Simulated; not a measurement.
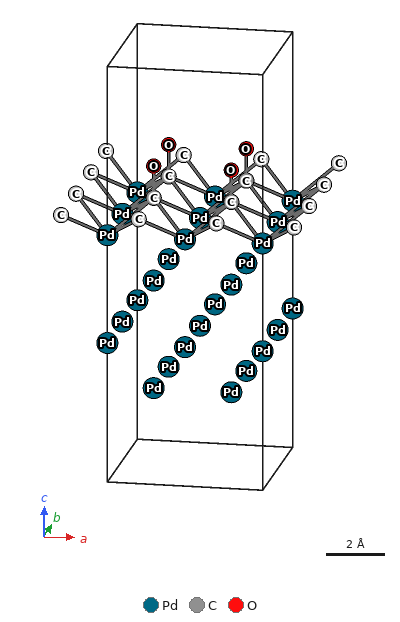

The structure as given in the input (ball-and-stick view of the 2 × 2 repeat of the cell, with the vacuum cut short, seen slightly off an axis; neighbours outside the cell are drawn fainter). An atom can appear more than once, as a periodic image.

# Pd$_{4}$CO: geometry relaxation (part 1 of 2)

Pd$_{4}$CO (slab, 6 atoms in the cell), computed with DFT PBE+D3(BJ), scalar-relativistic, plane waves, PAW, no spin polarisation.

The structure derives from an entry of the Crystallography Open Database. The input holds or restrains some coordinates. Forces given for the steps count only the free coordinates.

## Input file
```yaml
crystal:
  lattice:
    - [2.7502723902, 0.0, 0.0]
    - [0.0, 2.7502723902, 0.0]
    - [0.0, 0.0, 25.9842087716]
  atoms:
    - { symbol: Pd, position: [0.5, 0.5, 0.327121756] }
    - { symbol: Pd, position: [0.0, 0.0, 0.4019647606] }
    - { symbol: Pd, position: [0.5, 0.5, 0.4769402472] }
    - { symbol: Pd, position: [0.0, 0.0, 0.5521143386] }
    - { symbol: C, position: [0.5, 0.5, 0.5921386475] }
    - { symbol: O, position: [0.5, 0.5, 0.6363962969] }
basis:
  ecutwfc: 420
kpoints:
  mp_grid: { grid: [10, 10, 1] }
hamiltonian:
  xc: pbe
  dispersion: d3bj
scf:
  occupations: { method: gaussian, width: 0.1 }
output:
  forces: true
  eigenvalues: true
  write_density: true
  write_potential: true
  elf: true
  volumetric_format: npy
relax:
  adjacent_minimum: "off"
  f_tol: 0.03
  max_steps: 70
  constraints: [{ sites: [0, 1] }]
efield:
  axis: 3
  dipole_correction: true
```

Machine: 1 thread of Intel Xeon @ 2.50GHz (Skylake/Cascade Lake), 64 GiB of memory available, shared host.

Launched with:
```bash
dft run input.yaml --threads 1 --pin off --max-ram 2560MiB --backend cpu --events-out ev --progress --plain --runs-dir out
```

## What the program printed
```
Engine: dft, x86_64-unknown-linux-gnu
Pseudopotentials: kind: paw
Pseudopotential: Pd, paw, valence charge 18, recommended cutoff 420 eV (normal), Pd.paw
Pseudopotential: C, paw, valence charge 4, recommended cutoff 420 eV (normal), C.paw
Pseudopotential: O, paw, valence charge 6, recommended cutoff 420 eV (normal), O.paw
Functional definition: PBE
  parameter kappa = 0.804
  parameter beta = 0.06672455060314922
  exchange = pbe_x(kappa = kappa, mu = beta*pi^2/3)
  correlation = pbe_c(beta = beta)
Crystal: 6 atoms, lattice volume = 196.545 Å³
Basis set: ecut = 420 eV, 3923 PW (Γ), exchange–correlation on 40×40×360 points (8 copies of the dense FFT grid, shifted against one another)
Bands: 50, of which v1, the nominal top of the filled ones, is band 41 counted from 1 (40 counted from 0)
Symmetry: 8 space group operations
Space group: P4mm (ITA 99), of the structure as read, at distance tolerance 5.8e-5 Å
k-points: 21 of 100
Non-local potential: Pd, projectors of the file, l = 0: 2, l = 1: 2, l = 2: 2, l = 3: 1
Non-local potential: C, projectors of the file, l = 0: 2, l = 1: 2, l = 2: 1
Non-local potential: O, projectors of the file, l = 0: 2, l = 1: 2, l = 2: 1
PAW form: soft (Blöchl's): semilocal exchange-correlation on the pseudo side does not see the compensation charge
PAW one-centre angular grid: Pd, 590 points (default); XC on 64 Gauss nodes
PAW one-centre angular grid: C, 110 points (default); XC on 64 Gauss nodes
PAW one-centre angular grid: O, 110 points (default); XC on 64 Gauss nodes
Initial density: superposition of atomic densities (neutral atoms: chi_scale 0, normalization atom), corrected by the library's trained network
Initial wavefunctions: pseudopotential atomic-orbital guess
Functional: x = pbe(κ = 0.804, μ = 0.2195149727645171), c = pbe(β = 0.06672455060314922)
SCF iter   1: F=—  HF=-28709.433571 eV  |F-HF|=—  |Δ(HF+E_count)|=         —  Δρ=1.05e-2  dr2=8.52e-1  ethr=1.77e-3  p=-0.070 e·Å  D=-6.42e-2 V/Å  ΔV_dip=1.67 eV  dr2_dipole=7.84e-2  V_vac-E_F(+/−)=6.65/4.98 eV  ⟨swp⟩=10.1  Hψ=5259  notcnv=0  defer=17
efield: sawtooth ramp at fractional position 0.9318 (placed from the atoms, in the widest stretch of the axis that holds none; the zero of the levels goes with the place), width 0.1000; the density the first Hamiltonian is built on has a dipole p = -0.070 e·Å; the dipole correction subtracts the counter field D = -6.42e-2 V/Å, which shifts the + side's vacuum level by +1.67 eV against the − side's; the planar-averaged density in the ramp window peaks in size at 2.5e-5 e/Å³
preconditioner: auto → LDOS  [metal: Δε(μ)=0.027 eV  Ē_g=8.940 eV  σ=0.100 eV  W_gap=0.15  n_scr=38 (ndim 8)  ℏωp=18.7 eV  f_vac=0.591  D(μ)=7.93/eV (n_scr^D=66)  β→1.0]
SCF iter   2: F=—  HF=-28709.424715 eV  |F-HF|=—  |Δ(HF+E_count)|=   8.86e-3  Δρ=6.21e-3  dr2=1.75e-1  ethr=1.04e-3  p=-0.038 e·Å  D=-3.53e-2 V/Å  ΔV_dip=0.92 eV  dr2_dipole=4.08e-2  V_vac-E_F(+/−)=6.05/5.14 eV  ⟨swp⟩=2.0  Hψ=1320  notcnv=0  defer=78
SCF iter   3: F=—  HF=-28709.412827 eV  |F-HF|=—  |Δ(HF+E_count)|=   1.19e-2  Δρ=2.94e-3  dr2=7.74e-2  ethr=2.14e-4  p=-0.048 e·Å  D=-4.44e-2 V/Å  ΔV_dip=1.15 eV  dr2_dipole=6.23e-3  V_vac-E_F(+/−)=6.21/5.06 eV  ⟨swp⟩=2.0  Hψ=1541  notcnv=0  defer=78
SCF iter   4: F=—  HF=-28709.408758 eV  |F-HF|=—  |Δ(HF+E_count)|=   4.07e-3  Δρ=1.26e-3  dr2=3.44e-3  ethr=9.43e-5  p=-0.044 e·Å  D=-4.08e-2 V/Å  ΔV_dip=1.06 eV  dr2_dipole=1.11e-4  V_vac-E_F(+/−)=6.16/5.09 eV  ⟨swp⟩=2.1  Hψ=1301  notcnv=0  defer=78
SCF iter   5: F=—  HF=-28709.408693 eV  |F-HF|=—  |Δ(HF+E_count)|=   6.51e-5  Δρ=5.25e-4  dr2=1.42e-3  ethr=4.20e-6  p=-0.046 e·Å  D=-4.20e-2 V/Å  ΔV_dip=1.09 eV  dr2_dipole=5.79e-7  V_vac-E_F(+/−)=6.19/5.09 eV  ⟨swp⟩=2.8  Hψ=1693  notcnv=0  defer=77
SCF iter   6: F=—  HF=-28709.408748 eV  |F-HF|=—  |Δ(HF+E_count)|=   5.46e-5  Δρ=3.36e-4  dr2=6.54e-4  ethr=1.74e-6  p=-0.046 e·Å  D=-4.25e-2 V/Å  ΔV_dip=1.10 eV  dr2_dipole=4.41e-5  V_vac-E_F(+/−)=6.20/5.10 eV  ⟨swp⟩=1.0  Hψ=984  notcnv=0  defer=77
SCF iter   7: F=—  HF=-28709.408760 eV  |F-HF|=—  |Δ(HF+E_count)|=   1.20e-5  Δρ=2.05e-4  dr2=1.98e-4  ethr=7.98e-7  p=-0.046 e·Å  D=-4.23e-2 V/Å  ΔV_dip=1.10 eV  dr2_dipole=7.93e-6  V_vac-E_F(+/−)=6.20/5.10 eV  ⟨swp⟩=1.0  Hψ=975  notcnv=0  defer=77
SCF iter   8: F=-28709.408752 eV  HF=-28709.408768 eV  |F-HF|=1.61e-5  |Δ(HF+E_count)|=   8.21e-6  Δρ=6.92e-5  dr2=1.66e-5  ethr=2.74e-8  p=-0.046 e·Å  D=-4.23e-2 V/Å  ΔV_dip=1.10 eV  dr2_dipole=2.83e-6  V_vac-E_F(+/−)=6.20/5.10 eV  ⟨swp⟩=23.6  Hψ=11265  notcnv=0
SCF 1 converged in 8 iterations: F = -28709.408752 eV  dr2 = 1.66e-5
  greatest PAW one-centre occupation: 0.999 electrons in one spin orbital (limit 2), on the Pd atom at site 3 (counted from 0), in its partial waves of l = 0
relax step   1: F+E_penalty+E_count = -28709.40875170 eV  Δ(F+E_penalty+E_count) = +0.000e0 eV  max|allowed force component| = 2.746e0 eV/Å  Δτ_max = 0.0000 Å  (8 SCF iters, dr2 threshold 2.25e-5 eV, accepted)
Initial density: handed on by an earlier stage of this run
Initial wavefunctions: those handed on with the density
iter 1 solved again at ethr=5.04e-4 eV; its pass at ethr=3.10e-3 eV (dr2=4.14e-1 eV) is discarded
SCF iter   1: F=—  HF=-28709.612742 eV  |F-HF|=—  |Δ(HF+E_count)|=         —  Δρ=1.98e-2  dr2=4.28e-1  ethr=5.04e-4  p=-0.046 e·Å  D=-4.23e-2 V/Å  ΔV_dip=1.10 eV  dr2_dipole=3.11e-2  V_vac-E_F(+/−)=6.20/5.10 eV  ⟨swp⟩=1.4  Hψ=4331  notcnv=0  defer=54
efield: sawtooth ramp at fractional position 0.9318 (handed on by an earlier solve), width 0.1000; the density the first Hamiltonian is built on has a dipole p = -0.046 e·Å; the dipole correction subtracts the counter field D = -4.23e-2 V/Å, which shifts the + side's vacuum level by +1.10 eV against the − side's; the planar-averaged density in the ramp window peaks in size at 6.9e-6 e/Å³
preconditioner: auto → LDOS  [metal: Δε(μ)=0.009 eV  Ē_g=8.764 eV  σ=0.100 eV  W_gap=0.05  n_scr=38 (ndim 8)  ℏωp=18.7 eV  f_vac=0.583  D(μ)=8.96/eV (n_scr^D=82)  β→1.0]
SCF iter   2: F=—  HF=-28709.633209 eV  |F-HF|=—  |Δ(HF+E_count)|=   2.05e-2  Δρ=1.17e-2  dr2=4.14e-1  ethr=5.04e-4  p=-0.068 e·Å  D=-6.22e-2 V/Å  ΔV_dip=1.62 eV  dr2_dipole=2.36e-3  V_vac-E_F(+/−)=6.74/5.13 eV  ⟨swp⟩=3.0  Hψ=2247  notcnv=0  defer=54
SCF iter   3: F=—  HF=-28709.544414 eV  |F-HF|=—  |Δ(HF+E_count)|=   8.88e-2  Δρ=2.77e-3  dr2=3.91e-2  ethr=5.04e-4  p=-0.057 e·Å  D=-5.24e-2 V/Å  ΔV_dip=1.36 eV  dr2_dipole=6.53e-3  V_vac-E_F(+/−)=6.48/5.12 eV  ⟨swp⟩=2.0  Hψ=1832  notcnv=0  defer=75
SCF iter   4: F=—  HF=-28709.540342 eV  |F-HF|=—  |Δ(HF+E_count)|=   4.07e-3  Δρ=9.25e-4  dr2=6.66e-3  ethr=4.77e-5  p=-0.055 e·Å  D=-5.03e-2 V/Å  ΔV_dip=1.31 eV  dr2_dipole=2.36e-3  V_vac-E_F(+/−)=6.42/5.12 eV  ⟨swp⟩=2.2  Hψ=1469  notcnv=0  defer=77
SCF iter   5: F=—  HF=-28709.540054 eV  |F-HF|=—  |Δ(HF+E_count)|=   2.88e-4  Δρ=3.59e-4  dr2=2.05e-3  ethr=8.12e-6  p=-0.057 e·Å  D=-5.22e-2 V/Å  ΔV_dip=1.36 eV  dr2_dipole=3.68e-4  V_vac-E_F(+/−)=6.47/5.12 eV  ⟨swp⟩=2.0  Hψ=1394  notcnv=0  defer=77
SCF iter   6: F=—  HF=-28709.540029 eV  |F-HF|=—  |Δ(HF+E_count)|=   2.52e-5  Δρ=1.61e-4  dr2=7.19e-5  ethr=1.22e-7  p=-0.057 e·Å  D=-5.24e-2 V/Å  ΔV_dip=1.36 eV  dr2_dipole=4.18e-6  V_vac-E_F(+/−)=6.48/5.11 eV  ⟨swp⟩=22.9  Hψ=11690  notcnv=0
SCF iter   7: F=-28709.540025 eV  HF=-28709.540040 eV  |F-HF|=1.46e-5  |Δ(HF+E_count)|=   1.13e-5  Δρ=6.51e-5  dr2=2.40e-5  ethr=8.77e-8  p=-0.057 e·Å  D=-5.25e-2 V/Å  ΔV_dip=1.36 eV  dr2_dipole=1.55e-7  V_vac-E_F(+/−)=6.48/5.11 eV  ⟨swp⟩=17.1  Hψ=10887  notcnv=0
SCF 2 converged in 7 iterations: F = -28709.540025 eV  dr2 = 2.40e-5
  Residual-converged pass: ⟨swp⟩=1.0  Hψ=1134  notcnv=0  max |occ|·‖R‖ = 6.9e-9 eV (tolerance 1.0e-8 eV)  dr2=2.40e-5  dr2_onsite=3.63e-7  max |Δocc| = 7.1e-11
relax step   2: F+E_penalty+E_count = -28709.54002547 eV  Δ(F+E_penalty+E_count) = -1.313e-1 eV  max|allowed force component| = 3.147e-1 eV/Å  Δτ_max = 0.1948 Å  (7 SCF iters, dr2 threshold 1.00e-4 eV, accepted)
SCF iter   1: F=—  HF=-28709.579097 eV  |F-HF|=—  |Δ(HF+E_count)|=         —  Δρ=1.04e-2  dr2=1.03e-1  ethr=1.44e-3  p=-0.057 e·Å  D=-5.25e-2 V/Å  ΔV_dip=1.36 eV  dr2_dipole=5.22e-4  V_vac-E_F(+/−)=6.49/5.13 eV  ⟨swp⟩=4.0  Hψ=2802  notcnv=0  defer=67
efield: sawtooth ramp at fractional position 0.9318 (handed on by an earlier solve), width 0.1000; the density the first Hamiltonian is built on has a dipole p = -0.057 e·Å; the dipole correction subtracts the counter field D = -5.25e-2 V/Å, which shifts the + side's vacuum level by +1.36 eV against the − side's; the planar-averaged density in the ramp window peaks in size at 7.5e-6 e/Å³
preconditioner: auto → LDOS  [metal: Δε(μ)=0.007 eV  Ē_g=8.701 eV  σ=0.100 eV  W_gap=0.04  n_scr=38 (ndim 8)  ℏωp=18.7 eV  f_vac=0.580  D(μ)=8.72/eV (n_scr^D=74)  β→1.0]
SCF iter   2: F=—  HF=-28709.580422 eV  |F-HF|=—  |Δ(HF+E_count)|=   1.32e-3  Δρ=5.34e-3  dr2=1.20e-1  ethr=1.26e-4  p=-0.057 e·Å  D=-5.26e-2 V/Å  ΔV_dip=1.37 eV  dr2_dipole=1.27e-2  V_vac-E_F(+/−)=6.49/5.12 eV  ⟨swp⟩=3.0  Hψ=2199  notcnv=0  defer=77
SCF iter   3: F=—  HF=-28709.561354 eV  |F-HF|=—  |Δ(HF+E_count)|=   1.91e-2  Δρ=1.73e-3  dr2=1.04e-2  ethr=1.26e-4  p=-0.058 e·Å  D=-5.33e-2 V/Å  ΔV_dip=1.38 eV  dr2_dipole=1.09e-3  V_vac-E_F(+/−)=6.51/5.13 eV  ⟨swp⟩=2.0  Hψ=1707  notcnv=0  defer=77
SCF iter   4: F=—  HF=-28709.559749 eV  |F-HF|=—  |Δ(HF+E_count)|=   1.61e-3  Δρ=5.22e-4  dr2=1.70e-3  ethr=1.27e-5  p=-0.057 e·Å  D=-5.22e-2 V/Å  ΔV_dip=1.36 eV  dr2_dipole=4.29e-4  V_vac-E_F(+/−)=6.48/5.12 eV  ⟨swp⟩=3.0  Hψ=1836  notcnv=0  defer=76
SCF iter   5: F=—  HF=-28709.559337 eV  |F-HF|=—  |Δ(HF+E_count)|=   4.13e-4  Δρ=2.92e-4  dr2=6.55e-4  ethr=2.07e-6  p=-0.057 e·Å  D=-5.29e-2 V/Å  ΔV_dip=1.38 eV  dr2_dipole=1.60e-4  V_vac-E_F(+/−)=6.50/5.12 eV  ⟨swp⟩=2.1  Hψ=1503  notcnv=0  defer=73
SCF iter   6: F=—  HF=-28709.559292 eV  |F-HF|=—  |Δ(HF+E_count)|=   4.43e-5  Δρ=7.17e-5  dr2=3.72e-5  ethr=7.99e-7  p=-0.058 e·Å  D=-5.30e-2 V/Å  ΔV_dip=1.38 eV  dr2_dipole=1.03e-5  V_vac-E_F(+/−)=6.50/5.12 eV  ⟨swp⟩=2.0  Hψ=1108  notcnv=0  defer=73
SCF iter   7: F=-28709.559294 eV  HF=-28709.559298 eV  |F-HF|=3.95e-6  |Δ(HF+E_count)|=   5.20e-6  Δρ=3.86e-5  dr2=5.62e-6  ethr=7.55e-9  p=-0.058 e·Å  D=-5.30e-2 V/Å  ΔV_dip=1.38 eV  dr2_dipole=1.20e-7  V_vac-E_F(+/−)=6.50/5.12 eV  ⟨swp⟩=20.9  Hψ=10803  notcnv=0
SCF 3 converged in 7 iterations: F = -28709.559294 eV  dr2 = 5.62e-6
relax step   3: F+E_penalty+E_count = -28709.55929362 eV  Δ(F+E_penalty+E_count) = -1.927e-2 eV  max|allowed force component| = 3.102e-1 eV/Å  Δτ_max = 0.0944 Å  (7 SCF iters, dr2 threshold 6.19e-6 eV, accepted)
SCF iter   1: F=—  HF=-28709.564346 eV  |F-HF|=—  |Δ(HF+E_count)|=         —  Δρ=3.42e-3  dr2=1.10e-2  ethr=1.09e-4  p=-0.058 e·Å  D=-5.30e-2 V/Å  ΔV_dip=1.38 eV  dr2_dipole=1.34e-5  V_vac-E_F(+/−)=6.50/5.13 eV  ⟨swp⟩=3.0  Hψ=2481  notcnv=0  defer=76
efield: sawtooth ramp at fractional position 0.9318 (handed on by an earlier solve), width 0.1000; the density the first Hamiltonian is built on has a dipole p = -0.058 e·Å; the dipole correction subtracts the counter field D = -5.30e-2 V/Å, which shifts the + side's vacuum level by +1.38 eV against the − side's; the planar-averaged density in the ramp window peaks in size at 6.7e-6 e/Å³
preconditioner: auto → LDOS  [metal: Δε(μ)=0.001 eV  Ē_g=8.702 eV  σ=0.100 eV  W_gap=0.00  n_scr=38 (ndim 8)  ℏωp=18.7 eV  f_vac=0.579  D(μ)=8.67/eV (n_scr^D=74)  β→1.0]
SCF iter   2: F=—  HF=-28709.564052 eV  |F-HF|=—  |Δ(HF+E_count)|=   2.94e-4  Δρ=1.47e-3  dr2=1.18e-2  ethr=1.34e-5  p=-0.054 e·Å  D=-4.99e-2 V/Å  ΔV_dip=1.30 eV  dr2_dipole=2.51e-3  V_vac-E_F(+/−)=6.42/5.13 eV  ⟨swp⟩=2.1  Hψ=1766  notcnv=0  defer=71
SCF iter   3: F=—  HF=-28709.562636 eV  |F-HF|=—  |Δ(HF+E_count)|=   1.42e-3  Δρ=4.51e-4  dr2=1.12e-3  ethr=1.34e-5  p=-0.056 e·Å  D=-5.15e-2 V/Å  ΔV_dip=1.34 eV  dr2_dipole=3.07e-4  V_vac-E_F(+/−)=6.46/5.13 eV  ⟨swp⟩=2.0  Hψ=1439  notcnv=0  defer=71
SCF iter   4: F=—  HF=-28709.562361 eV  |F-HF|=—  |Δ(HF+E_count)|=   2.74e-4  Δρ=2.34e-4  dr2=3.51e-4  ethr=1.37e-6  p=-0.056 e·Å  D=-5.15e-2 V/Å  ΔV_dip=1.34 eV  dr2_dipole=7.14e-5  V_vac-E_F(+/−)=6.46/5.12 eV  ⟨swp⟩=2.3  Hψ=1552  notcnv=0  defer=71
SCF iter   5: F=—  HF=-28709.562332 eV  |F-HF|=—  |Δ(HF+E_count)|=   2.97e-5  Δρ=1.04e-4  dr2=7.30e-5  ethr=4.28e-7  p=-0.056 e·Å  D=-5.16e-2 V/Å  ΔV_dip=1.34 eV  dr2_dipole=2.18e-5  V_vac-E_F(+/−)=6.46/5.12 eV  ⟨swp⟩=2.0  Hψ=1342  notcnv=0  defer=71
SCF iter   6: F=—  HF=-28709.562329 eV  |F-HF|=—  |Δ(HF+E_count)|=   2.42e-6  Δρ=4.28e-5  dr2=8.16e-6  ethr=8.91e-8  p=-0.056 e·Å  D=-5.17e-2 V/Å  ΔV_dip=1.34 eV  dr2_dipole=8.95e-7  V_vac-E_F(+/−)=6.47/5.12 eV  ⟨swp⟩=2.1  Hψ=1372  notcnv=0  defer=71
SCF iter   7: F=-28709.562328 eV  HF=-28709.562330 eV  |F-HF|=1.54e-6  |Δ(HF+E_count)|=   5.80e-7  Δρ=2.52e-5  dr2=2.85e-6  ethr=7.33e-9  p=-0.056 e·Å  D=-5.17e-2 V/Å  ΔV_dip=1.34 eV  dr2_dipole=2.39e-8  V_vac-E_F(+/−)=6.47/5.12 eV  ⟨swp⟩=21.1  Hψ=9681  notcnv=0
SCF 4 converged in 7 iterations: F = -28709.562328 eV  dr2 = 2.85e-6
relax step   4: F+E_penalty+E_count = -28709.56232830 eV  Δ(F+E_penalty+E_count) = -3.035e-3 eV  max|allowed force component| = 3.851e-2 eV/Å  Δτ_max = 0.0304 Å  (7 SCF iters, dr2 threshold 6.01e-6 eV, accepted)
SCF iter   1: F=—  HF=-28709.562662 eV  |F-HF|=—  |Δ(HF+E_count)|=         —  Δρ=3.82e-4  dr2=3.05e-4  ethr=1.44e-6  p=-0.056 e·Å  D=-5.17e-2 V/Å  ΔV_dip=1.34 eV  dr2_dipole=5.83e-5  V_vac-E_F(+/−)=6.47/5.12 eV  ⟨swp⟩=3.0  Hψ=1998  notcnv=0  defer=17
efield: sawtooth ramp at fractional position 0.9318 (handed on by an earlier solve), width 0.1000; the density the first Hamiltonian is built on has a dipole p = -0.056 e·Å; the dipole correction subtracts the counter field D = -5.17e-2 V/Å, which shifts the + side's vacuum level by +1.34 eV against the − side's; the planar-averaged density in the ramp window peaks in size at 6.4e-6 e/Å³
preconditioner: auto → LDOS  [metal: Δε(μ)=0.018 eV  Ē_g=8.705 eV  σ=0.100 eV  W_gap=0.10  n_scr=38 (ndim 8)  ℏωp=18.7 eV  f_vac=0.579  D(μ)=8.66/eV (n_scr^D=74)  β→1.0]
SCF iter   2: F=—  HF=-28709.562631 eV  |F-HF|=—  |Δ(HF+E_count)|=   3.15e-5  Δρ=1.25e-4  dr2=7.53e-5  ethr=3.72e-7  p=-0.056 e·Å  D=-5.19e-2 V/Å  ΔV_dip=1.35 eV  dr2_dipole=1.24e-5  V_vac-E_F(+/−)=6.47/5.12 eV  ⟨swp⟩=2.0  Hψ=1453  notcnv=0  defer=18
SCF iter   3: F=—  HF=-28709.562378 eV  |F-HF|=—  |Δ(HF+E_count)|=   2.53e-4  Δρ=9.92e-5  dr2=2.55e-5  ethr=9.19e-8  p=-0.056 e·Å  D=-5.17e-2 V/Å  ΔV_dip=1.34 eV  dr2_dipole=2.79e-6  V_vac-E_F(+/−)=6.47/5.12 eV  ⟨swp⟩=2.4  Hψ=1375  notcnv=0  defer=18
SCF iter   4: F=—  HF=-28709.562374 eV  |F-HF|=—  |Δ(HF+E_count)|=   3.33e-6  Δρ=2.77e-5  dr2=3.21e-6  ethr=3.11e-8  p=-0.056 e·Å  D=-5.18e-2 V/Å  ΔV_dip=1.35 eV  dr2_dipole=2.78e-7  V_vac-E_F(+/−)=6.47/5.12 eV  ⟨swp⟩=2.2  Hψ=1294  notcnv=0  defer=18
SCF iter   5: F=—  HF=-28709.562375 eV  |F-HF|=—  |Δ(HF+E_count)|=   3.43e-7  Δρ=1.20e-5  dr2=5.77e-7  ethr=3.91e-9  p=-0.056 e·Å  D=-5.18e-2 V/Å  ΔV_dip=1.35 eV  dr2_dipole=1.40e-8  V_vac-E_F(+/−)=6.47/5.12 eV  ⟨swp⟩=2.0  Hψ=1255  notcnv=0  defer=18
SCF iter   6: F=—  HF=-28709.562375 eV  |F-HF|=—  |Δ(HF+E_count)|=   1.34e-7  Δρ=6.71e-6  dr2=2.22e-7  ethr=7.03e-10  p=-0.056 e·Å  D=-5.18e-2 V/Å  ΔV_dip=1.35 eV  dr2_dipole=3.04e-9  V_vac-E_F(+/−)=6.47/5.12 eV  ⟨swp⟩=1.4  Hψ=1032  notcnv=0  defer=18
SCF iter   7: F=-28709.562375 eV  HF=-28709.562375 eV  |F-HF|=5.12e-8  |Δ(HF+E_count)|=   7.76e-8  Δρ=3.55e-6  dr2=4.50e-8  ethr=1.22e-10  p=-0.056 e·Å  D=-5.18e-2 V/Å  ΔV_dip=1.35 eV  dr2_dipole=4.31e-10  V_vac-E_F(+/−)=6.47/5.12 eV  ⟨swp⟩=16.1  Hψ=7833  notcnv=0
SCF 5 converged in 7 iterations: F = -28709.562375 eV  dr2 = 4.50e-8
relax step   5: F+E_penalty+E_count = -28709.56237482 eV  Δ(F+E_penalty+E_count) = -4.652e-5 eV  max|allowed force component| = 9.808e-3 eV/Å  Δτ_max = 0.0033 Å  (7 SCF iters, accepted)
```

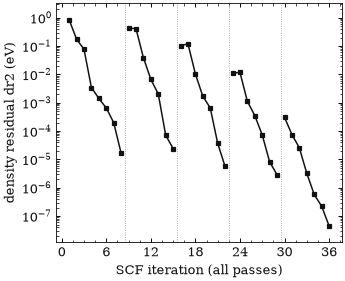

Convergence of the self-consistent field: density residual dr2 against the SCF iteration. The dotted lines part the SCF passes of the relaxation: geometry steps, rejected trials and re-solves on a re-selected basis. The 5 passes take 7 to 8 iterations each, 36 in all.
